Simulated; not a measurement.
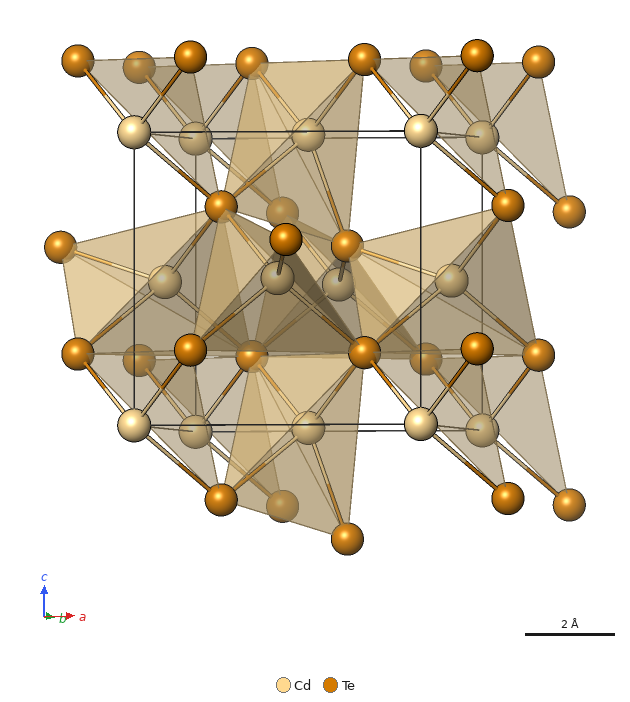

The structure as given in the input (polyhedral view of the cell of the calculation, seen at an oblique angle; polyhedra are completed across the faces of the cell). An atom can appear more than once, as a periodic image.

## Single-point calculation of CdTe

- system: CdTe (Cm, 8 atoms in the cell)
- method: DFT PBE, scalar-relativistic, plane waves, PAW, PAW set soft_1, no spin polarisation

The structure derives from an entry of the Crystallography Open Database. Figures and captions count atoms from 1; the log counts them from 0 in places.

### Input
```yaml
crystal:
  lattice:
    - [6.6177529624, 0.0, 0.0]
    - [0.0, -6.6177529624, 0.0]
    - [0.0, 0.0, -6.6177529624]
  atoms:
    - { symbol: Cd, position: [0.0, 0.5, 0.5] }
    - { symbol: Cd, position: [0.5, 0.0, 0.5] }
    - { symbol: Cd, position: [0.5, 0.5, 0.0] }
    - { symbol: Cd, position: [0.0, 0.0, 0.0] }
    - { symbol: Te, position: [0.6217800223, 0.5686695685, 0.6217800223] }
    - { symbol: Te, position: [0.25, 0.25, 0.75] }
    - { symbol: Te, position: [0.25, 0.75, 0.25] }
    - { symbol: Te, position: [0.75, 0.25, 0.25] }
basis:
  ecutwfc: 420
kpoints:
  mp_grid: { grid: [6, 6, 6] }
hamiltonian:
  xc: pbe
  pseudopotentials: { kind: paw, paw: { folder: soft_1 } }
scf:
  occupations: { method: gaussian, width: 0.05 }
output:
  forces: true
  stress: true
  eigenvalues: true
  write_density: true
  write_potential: true
  elf: true
  volumetric_format: npy
```

Hardware: 4 threads of Arm Neoverse N1, 98 GiB of memory available, shared host.

Command:
```bash
dft run input.yaml --threads 4 --pin off --max-ram 8192MiB --backend cpu --events-out ev --progress --plain --runs-dir out
```

### The program's output
```
Engine: dft, aarch64-unknown-linux-gnu
Pseudopotentials: kind: paw
Pseudopotential: Cd, paw, valence charge 20, recommended cutoff 420 eV (normal), [file]
Pseudopotential: Te, paw, valence charge 16, recommended cutoff 420 eV (normal), [file]
Functional definition: PBE
  parameter kappa = 0.804
  parameter beta = 0.06672455060314922
  exchange = pbe_x(kappa = kappa, mu = beta*pi^2/3)
  correlation = pbe_c(beta = beta)
Crystal: 8 atoms, lattice volume = 289.822 Å³
Basis set: ecut = 420 eV, 5695 PW (Γ), exchange–correlation on 90×90×90 points (8 copies of the dense FFT grid, shifted against one another)
Bands: 87, of which v1, the nominal top of the filled ones, is band 72 counted from 1 (71 counted from 0)
Symmetry: 2 space group operations
Space group: Cm (ITA 8), of the structure as read, at distance tolerance 6.6e-5 Å
k-points: 68 of 216 (time reversal used)
Non-local potential: Cd, projectors of the file, l = 0: 3, l = 1: 2, l = 2: 2, l = 3: 1
Non-local potential: Te, projectors of the file, l = 0: 2, l = 1: 2, l = 2: 2, l = 3: 1
PAW form: soft (Blöchl's): semilocal exchange-correlation on the pseudo side does not see the compensation charge
PAW one-centre angular grid: Cd, 590 points (default); XC on 64 Gauss nodes
PAW one-centre angular grid: Te, 590 points (default); XC on 64 Gauss nodes
Initial density: superposition of atomic densities (chi_scale 0.1, normalization cell, long waves kept (reshape's long-wave potential 0.03 eV rms))
Initial wavefunctions: pseudopotential atomic-orbital guess
Functional: x = pbe(κ = 0.804, μ = 0.2195149727645171), c = pbe(β = 0.06672455060314922)
SCF iter   1: F=—  HF=-60940.300387 eV  |F-HF|=—  |Δ(HF+E_count)|=         —  Δρ=2.10e-2  dr2=1.00e0  ethr=3.10e-3  ⟨swp⟩=7.0  Hψ=23323  notcnv=0  defer=131
preconditioner: auto → Resta (q_TF=auto, 2.428 Å⁻¹)  ε∞=3.8  [insulator: Δε(μ)=0.229 eV  Ē_g=11.110 eV  σ=0.050 eV  W_gap=1.00  n_scr=80 (ndim 8)  ℏωp=18.5 eV  f_vac=0.199  D(μ)=0.00/eV (n_scr^D=0)  ε∞_Penn≈3.8]
SCF iter   2: F=—  HF=-60940.103410 eV  |F-HF|=—  |Δ(HF+E_count)|=   1.97e-1  Δρ=9.67e-3  dr2=2.31e-1  ethr=6.97e-4  ⟨swp⟩=2.2  Hψ=9442  notcnv=0  defer=643
SCF iter   3: F=—  HF=-60940.112777 eV  |F-HF|=—  |Δ(HF+E_count)|=   9.37e-3  Δρ=3.81e-3  dr2=3.90e-2  ethr=1.60e-4  ⟨swp⟩=3.0  Hψ=9458  notcnv=0  defer=643
SCF iter   4: F=—  HF=-60940.115358 eV  |F-HF|=—  |Δ(HF+E_count)|=   2.58e-3  Δρ=6.59e-4  dr2=1.73e-3  ethr=2.71e-5  ⟨swp⟩=2.0  Hψ=7677  notcnv=0  defer=643
SCF iter   5: F=—  HF=-60940.116540 eV  |F-HF|=—  |Δ(HF+E_count)|=   1.18e-3  Δρ=2.83e-4  dr2=3.65e-4  ethr=1.20e-6  ⟨swp⟩=2.0  Hψ=9081  notcnv=0  defer=643
SCF iter   6: F=—  HF=-60940.117104 eV  |F-HF|=—  |Δ(HF+E_count)|=   5.64e-4  Δρ=7.98e-5  dr2=2.77e-5  ethr=2.53e-7  ⟨swp⟩=2.0  Hψ=7721  notcnv=0  defer=643
SCF iter   7: F=—  HF=-60940.117089 eV  |F-HF|=—  |Δ(HF+E_count)|=   1.59e-5  Δρ=3.80e-5  dr2=4.81e-6  ethr=1.92e-8  ⟨swp⟩=2.0  Hψ=10047  notcnv=0  defer=643
SCF iter   8: F=—  HF=-60940.117095 eV  |F-HF|=—  |Δ(HF+E_count)|=   6.66e-6  Δρ=1.91e-5  dr2=9.64e-7  ethr=3.34e-9  ⟨swp⟩=2.0  Hψ=10042  notcnv=0  defer=643
SCF iter   9: F=-60940.117096 eV  HF=-60940.117096 eV  |F-HF|=1.34e-7  |Δ(HF+E_count)|=   7.76e-7  Δρ=3.69e-6  dr2=5.36e-8  ethr=6.94e-11  ⟨swp⟩=16.5  Hψ=52632  notcnv=0
SCF 1 converged in 9 iterations: F = -60940.117096 eV  dr2 = 5.36e-8
  greatest PAW one-centre occupation: 1.000 electrons in one spin orbital (limit 2), on the Cd atom at site 2 (counted from 0), in its partial waves of l = 0
SCF converged after 9 iterations
Free energy (F): -60940.117096 eV
Harris-Foulkes:  -60940.117096 eV  (|F-HF|=1.34e-7)
Internal energy: -60940.117096 eV  (E = F + TS)
E sigma→0 (E₀):  -60940.117096 eV
Entropy (-TS):   -0.000000 eV (-0.000 meV/atom)
Fermi energy:    7.047907 eV
--- Per-component energies (eV) ---
  E_band       = -3259.673984
  E_kinetic    = 2451.574864
  E_local      = -24172.144110  (includes V_loc(G=0)·N_el)
  E_nonlocal   = 744.035830
  E_hartree    = 11362.898434
  E_xc         = -1114.733158
  E_vxc        = -1190.142320  (∫ρ·V_xc dr)
  E_paw        = -35084.911376  (= ΣΔE_a)
  E_vpaw       = -3818.792622  (= ΣTr[D̂ρ^β])
  E_aug_tail   = 0.001739  (compensation charges beyond the density's cutoff)
  E_ewald      = -15126.839321
  E_smearing   = -0.000000  (= −TS)
  E_closure    = -0.000000  (closes the sum)
  Σ components = -60940.117096   (vs F -60940.117096, Δ=0.00e0)
--- Forces (eV/Å), atoms counted from 1 ---
  atom   1  Cd     0.97815918    -0.04195788     0.05982031
  atom   2  Cd     0.15464493     0.29780406    -0.15464493
  atom   3  Cd    -0.05982031    -0.04195788    -0.97815918
  atom   4  Cd     0.09405938    -0.20363345    -0.09405938
  atom   5  Te     0.01463915    -1.91435233    -0.01463915
  atom   6  Te    -0.76166515     0.90884496    -0.02813348
  atom   7  Te    -0.44815408     0.08643980     0.44815408
  atom   8  Te     0.02813348     0.90884496     0.76166515
  max |Σ_I F_I| component: 3.22e-5 eV/Å
--- Stress (GPa, compression-positive) ---
        2.577980      -0.775255       0.272794
       -0.775255       0.638815       0.775255
        0.272794       0.775255       2.577980
  P = ⅓ Tr σ = 1.9316 GPa (19.316 kbar)
--- Band table (eV; the first three rows and the last of 68) ---
  k-point 0: bands = ["-95.4146", "-95.4146", "-95.3771", "-95.3699", "-56.4847", "-56.4847", "-56.4783", "-56.4694", "-56.4694", "-56.4603", "-56.4603", "-56.4503", "-56.4300", "-56.4195", "-56.3985", "-56.3972", "-29.3578", "-29.3530", "-29.3469", "-29.3469", "-29.3462", "-29.3406", "-29.3403", "-29.3370", "-29.3336", "-29.3255", "-29.3255", "-29.3065", "-29.3064", "-29.3016", "-29.3014", "-29.1222", "-29.1084", "-29.0854", "-29.0375", "-29.0349", "-4.6274", "-3.8704", "-3.8574", "-3.4968", "-1.5489", "-1.5055", "-1.4904", "-1.4647", "-1.3795", "-1.3635", "-1.3497", "-1.3415", "-1.3277", "-1.3259", "-1.3102", "-1.2908", "-1.2661", "-1.2472", "-1.2431", "-1.2308", "-1.2252", "-0.9370", "-0.8737", "-0.7876", "2.3322", "2.6978", "2.9399", "4.1578", "4.2596", "4.8952", "5.2629", "5.5054", "5.5222", "5.9208", "6.5269", "6.7317", "7.1986", "8.8857", "8.9844", "9.1451", "10.0285", "10.2254", "10.4077", "11.2839", "11.5362", "11.5966", "12.8265", "13.3065", "13.5886", "14.7672", "15.2274"]
  k-point 1: bands = ["-95.4146", "-95.4146", "-95.3771", "-95.3699", "-56.4847", "-56.4847", "-56.4783", "-56.4694", "-56.4694", "-56.4603", "-56.4603", "-56.4503", "-56.4300", "-56.4195", "-56.3985", "-56.3972", "-29.3578", "-29.3530", "-29.3469", "-29.3468", "-29.3462", "-29.3406", "-29.3403", "-29.3370", "-29.3336", "-29.3255", "-29.3255", "-29.3065", "-29.3064", "-29.3016", "-29.3014", "-29.1222", "-29.1084", "-29.0854", "-29.0374", "-29.0349", "-4.5935", "-3.9040", "-3.8585", "-3.4963", "-1.5576", "-1.5005", "-1.4842", "-1.4594", "-1.3898", "-1.3722", "-1.3558", "-1.3365", "-1.3284", "-1.3191", "-1.3115", "-1.2907", "-1.2710", "-1.2456", "-1.2437", "-1.2327", "-1.2272", "-0.9708", "-0.8768", "-0.7698", "2.3823", "2.7231", "3.0790", "4.0347", "4.1840", "4.8607", "5.2158", "5.4168", "5.5879", "5.9010", "6.2895", "6.5504", "7.7830", "8.9504", "9.1008", "9.2751", "10.0229", "10.2921", "10.5265", "11.1040", "11.8445", "11.9804", "12.7424", "13.2032", "13.3885", "14.5262", "14.5863"]
  k-point 2: bands = ["-95.4146", "-95.4146", "-95.3771", "-95.3699", "-56.4847", "-56.4847", "-56.4783", "-56.4694", "-56.4694", "-56.4603", "-56.4603", "-56.4503", "-56.4300", "-56.4195", "-56.3985", "-56.3972", "-29.3578", "-29.3530", "-29.3470", "-29.3468", "-29.3463", "-29.3405", "-29.3404", "-29.3370", "-29.3336", "-29.3255", "-29.3255", "-29.3065", "-29.3064", "-29.3016", "-29.3015", "-29.1222", "-29.1084", "-29.0854", "-29.0374", "-29.0349", "-4.5115", "-3.9861", "-3.8606", "-3.4950", "-1.5751", "-1.4865", "-1.4707", "-1.4447", "-1.4074", "-1.3935", "-1.3673", "-1.3423", "-1.3309", "-1.3092", "-1.3072", "-1.2864", "-1.2801", "-1.2515", "-1.2418", "-1.2337", "-1.2180", "-1.0704", "-0.8369", "-0.7510", "2.4637", "2.7558", "3.4637", "3.8898", "4.0492", "4.7797", "4.8130", "5.3928", "5.5218", "5.7569", "6.3007", "6.4975", "8.4849", "8.8831", "9.4486", "9.7378", "10.1599", "10.2532", "10.9952", "11.1669", "11.9782", "12.4618", "12.5496", "12.7660", "13.2894", "13.5541", "13.6803"]
  k-point 67: bands = ["-95.4146", "-95.4146", "-95.3771", "-95.3699", "-56.4847", "-56.4847", "-56.4783", "-56.4694", "-56.4694", "-56.4603", "-56.4603", "-56.4503", "-56.4300", "-56.4195", "-56.3985", "-56.3972", "-29.3578", "-29.3530", "-29.3469", "-29.3468", "-29.3463", "-29.3406", "-29.3403", "-29.3370", "-29.3336", "-29.3255", "-29.3255", "-29.3064", "-29.3064", "-29.3016", "-29.3014", "-29.1222", "-29.1084", "-29.0854", "-29.0374", "-29.0349", "-4.2907", "-3.9877", "-3.9590", "-3.5945", "-1.5952", "-1.4795", "-1.4734", "-1.4614", "-1.4419", "-1.3805", "-1.3649", "-1.3577", "-1.3184", "-1.3176", "-1.2811", "-1.2683", "-1.2664", "-1.2504", "-1.2290", "-1.2260", "-1.1332", "-0.9725", "-0.9702", "-0.8786", "2.2722", "2.3789", "2.5312", "3.3236", "5.1600", "5.5705", "5.6420", "5.8417", "5.8846", "5.9431", "6.6107", "6.6367", "7.9300", "8.4355", "8.8024", "9.2900", "10.9829", "11.1993", "11.2483", "11.5378", "11.6909", "11.7006", "12.2499", "12.3279", "12.5111", "13.5156", "13.6217"]
```

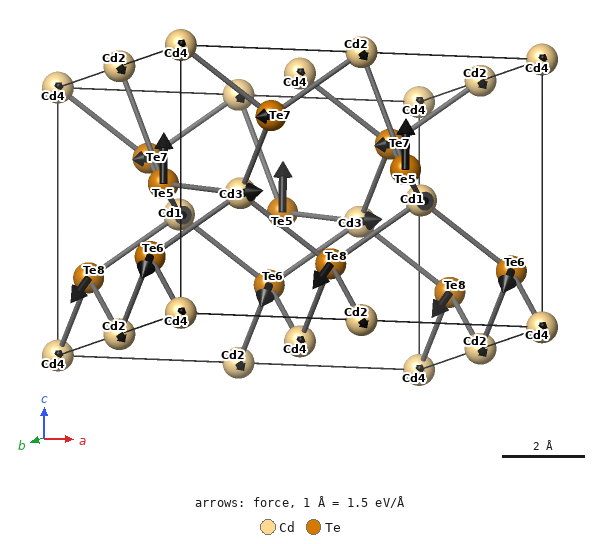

Forces on the atoms as black arrows (ball-and-stick view of the cell 2 times as large as that of the calculation, set on its symmetry axes, seen at an oblique angle; atoms are numbered from 1 in the order of the input). The largest act on Te5 (1.91 eV/Å); Te6, Te8 (1.19 eV/Å); Cd1, Cd3 (0.98 eV/Å); Te7 (0.64 eV/Å). The geometry is not a stationary point of this energy.

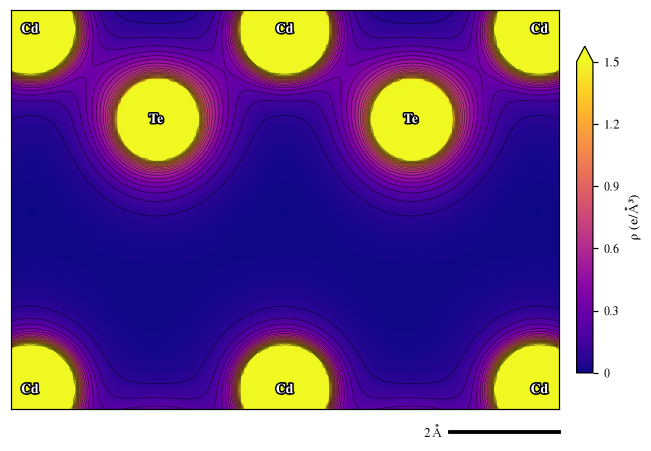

Valence pseudo-density on the (010) plane of the conventional cell. The section cuts through Cd and Te sites. Cd–Te (2.87 Å): ρ is about 0.32 e/Å³ halfway. Away from the nuclei the density in this plane falls to 0.005 e/Å³ at its lowest. Core electrons are frozen (PAW), so the fields are smoothed inside the atomic spheres.

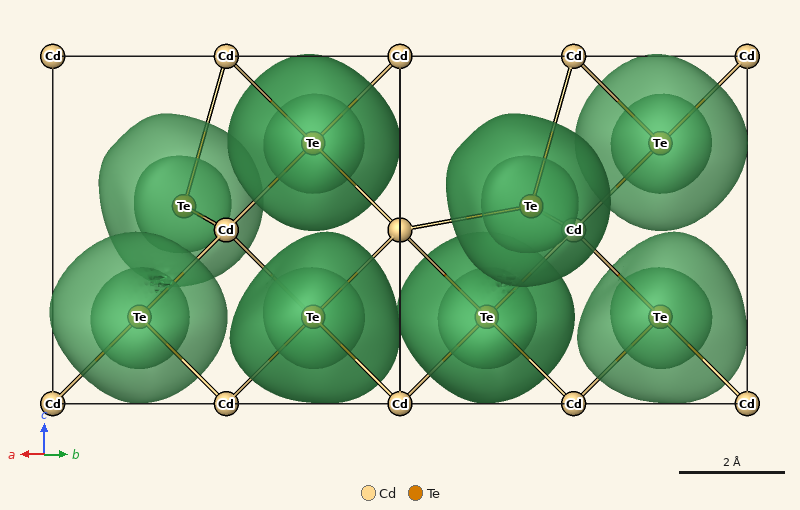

Isosurface of the ELF at 0.5 (green), seen along [110]. Core shells and regions of very low density are left out. Sticks mark near contacts. The outline is the cell set on symmetry axes. Values along the shortest contacts: Cd–Te (2.67 Å): the ELF is about 0.45 at the midpoint. Cd–Te (2.87 Å): the ELF peaks at about 0.65 in the valence shell of Te, 1.2 Å from its nucleus, and drops to about 0.15 between the two atoms.

### Results in brief

| quantity | value |
| --- | --- |
| outcome | converged |
| space group (tolerance 0.01 Å) | Cm (8) |
| electrons treated | 144 |
| free energy | −60940.1171 eV |
| Fermi energy | 7.048 eV |
| gap on the k-point mesh | 0.31 eV |
| pressure | 1.93 GPa |
| largest force (length of the vector) | 1.914 eV/Å |
| wall time | 1.9 min (CPU time 7.3 min) |
| peak memory | 1.5 GiB |
